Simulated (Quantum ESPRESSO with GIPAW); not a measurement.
# Why F(1) and F(2) differ in the NMR of Rb₂KInF₆

Rb₂KInF₆, tetragonal, space group I4/m (No. 87). Shieldings were computed by the GIPAW method with PBEsol in Quantum ESPRESSO, after the atoms had been relaxed in the given cell. The method adds up four parts: the currents of the core electrons, of the valence electrons as smooth waves, and two corrections for what these waves miss close to the nucleus, one diamagnetic and one paramagnetic.

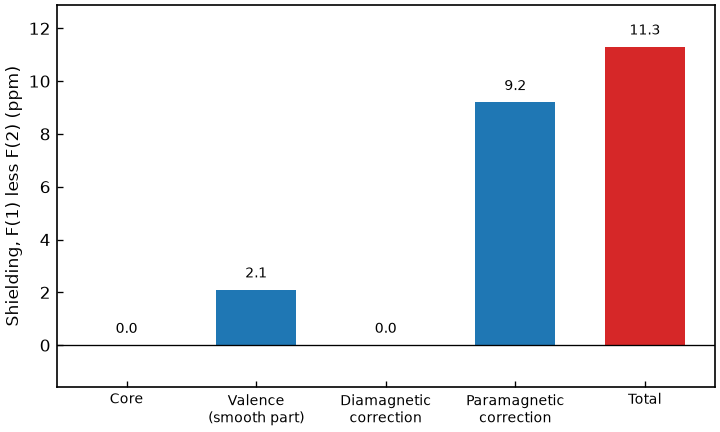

| site | neighbours | core | valence | diamagnetic corr. | paramagnetic corr. | shielding (ppm) |
| --- | --- | --- | --- | --- | --- | --- |
| F(2) | one In, one K and four Rb at 2.10 to 3.64 Å | 305.8 | 88.9 | 42.9 | −148.8 | 288.8 |
| F(1) | one In, one K and four Rb at 2.08 to 3.22 Å | 305.8 | 91.0 | 42.9 | −139.6 | 300.1 |

F(1) is shielded by 11.3 ppm more than F(2). Most of this, 9.2 ppm, comes from the paramagnetic correction. The core part is that of the free atom and so the same on both. Paramagnetic currents need empty states that the field can mix in, so they answer to bonding far more than diamagnetic ones do. No spin–orbit coupling is included, which matters for In and for light atoms bound to it.

Measured cost of this study's runs, whether or not they are used above (PBEsol, KRb2InF6, 10 atoms, k-mesh 4×4×4, cutoff 55 Ry), all on 4 MPI ranks of Arm Neoverse V2, shared host:

| program | run | wall time |
| --- | --- | --- |
| Quantum ESPRESSO's pw.x | SCF | 51 s |
| Quantum ESPRESSO's gipaw.x | NMR shieldings | 10 min |

Each time is that of one step. Some steps read the files of earlier runs, which need not all be listed here.

[This study's Quantum ESPRESSO runs used a patched development version (8.0dev).]
